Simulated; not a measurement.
# Single-point calculation of CH4AlNS

The run: single-point calculation of CH4AlNS. Method and program: RKS wB97M-V/def2-TZVPP.

The geometry comes from this level: PBE0-D4/def2-TZVP.

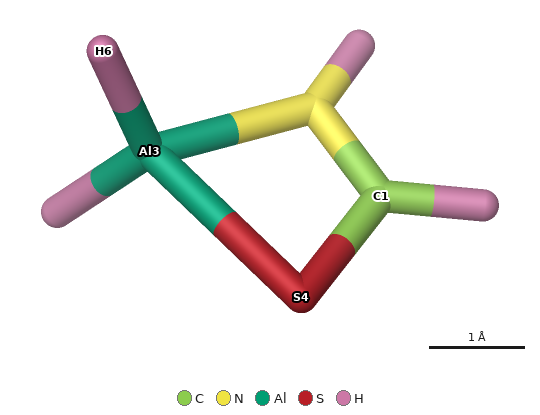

Figure 1. The structure as given in the input (stick view, seen at a tilt; atoms are numbered from 1 in the order of the input). Sticks mark near contacts.

The input:
```yaml
crystal:
  periodic: [false, false, false]
  atoms:
    - {symbol: C, position_ang: [0.122823, -1.071251, 0.319108]}
    - {symbol: N, position_ang: [0.750507, 0.065032, 0.376989]}
    - {symbol: Al, position_ang: [-0.556568, 1.151919, -0.565022]}
    - {symbol: S, position_ang: [-1.380379, -1.074154, -0.465872]}
    - {symbol: H, position_ang: [-0.061393, 1.571523, -2.011542]}
    - {symbol: H, position_ang: [-1.323545, 2.146204, 0.402882]}
    - {symbol: H, position_ang: [1.648089, 0.095740, 0.838783]}
    - {symbol: H, position_ang: [0.534018, -1.984926, 0.751226]}
basis:
  gaussian: {orbitals: def2-TZVPP}
hamiltonian: {xc: {name: wB97M-V}}
```

Hardware: 2 threads of Intel Xeon, 11 GiB of memory available, shared host.

Launch command:
```bash
dft run in.yaml --threads 2 --pin off --events-out ev --progress --plain --max-ram 4352MiB
```

The program's output:
```
Functional definition: wB97M-V
  name "wB97M-V"
  cite "Mardirossian & Head-Gordon, J. Chem. Phys. 144, 214110 (2016) doi:10.1063/1.4952647"
  cite "Becke, J. Chem. Phys. 107, 8554 (1997) doi:10.1063/1.475007"
  cite "Vydrov & Van Voorhis, J. Chem. Phys. 133, 244103 (2010) doi:10.1063/1.3521275"
  # Of w^i u^j: cxij and so on, Table III.
  parameter omega = 0.3/bohr
  parameter cx = 0.15
  parameter cx01 = 1.007
  parameter cx10 = 0.259
  parameter css00 = 0.443
  parameter css04 = -1.437
  parameter css10 = -4.535
  parameter css20 = -3.390
  parameter css43 = 4.278
  parameter cos00 = 1.000
  parameter cos10 = 1.358
  parameter cos20 = 2.924
  parameter cos21 = -8.812
  parameter cos60 = -1.390
  parameter cos61 = 9.142
  parameter b = 6.0
  parameter c = 0.01
  gx(w, u) = 1 - cx + cx01*u + cx10*w
  gss(w, u) = css00 + css04*u^4 + css10*w + css20*w^2 + css43*w^4*u^3
  gos(w, u) = cos00 + cos10*w + (cos20 + cos21*u)*w^2 + (cos60 + cos61*u)*w^6
  exchange = spin_sum(e_x_unif_sr(omega)*gx(b97_w, b97_u_x)) + cx*exact_x_sr(omega) + exact_x_lr(omega)
  correlation = spin_sum(e_c_pw_mod_same_spin*gss(b97_w, b97_u_same))
      + integral(e_c_pw_mod_opposite_spin*gos(b97_w_opposite, b97_u_opposite)) + vv10(b, c)
1134 factors; their error is unknown
261 factors; integrals over basis functions are off by at most 8.7e-6 eV
mean field evaluation 1: about -20021.6032 eV, gradient 4.2e1 eV
mean field evaluation 2: about -20021.0493 eV, gradient 4.6e1 eV
mean field evaluation 4: about -20025.0878 eV, gradient 1.7e0 eV
mean field evaluation 8: about -20025.1022 eV, gradient 7.7e-2 eV
mean field evaluation 16: about -20025.1090 eV, gradient 3.2e-5 eV
mean field -20025.10899633 eV, -735.9091821089 hartree, gradient 3.3e-5 eV, S^2 0.000000; 0 other end points of the search recorded, 0 dependent functions left out
reference -20025.10904757 eV, -735.9091839918 hartree; 23, 23 occupied and 179, 179 virtual orbitals, 1134 factors
Total energy: -20025.10904757 eV, -735.9091839918 hartree
```

Results in brief:

| quantity | value |
| --- | --- |
| outcome | converged |
| total energy | −20025.1090 eV |
| SCF solution under orbital rotations | stable |
| wall time | 6.5 s (CPU time 12 s) |
| peak memory | 0.49 GiB |
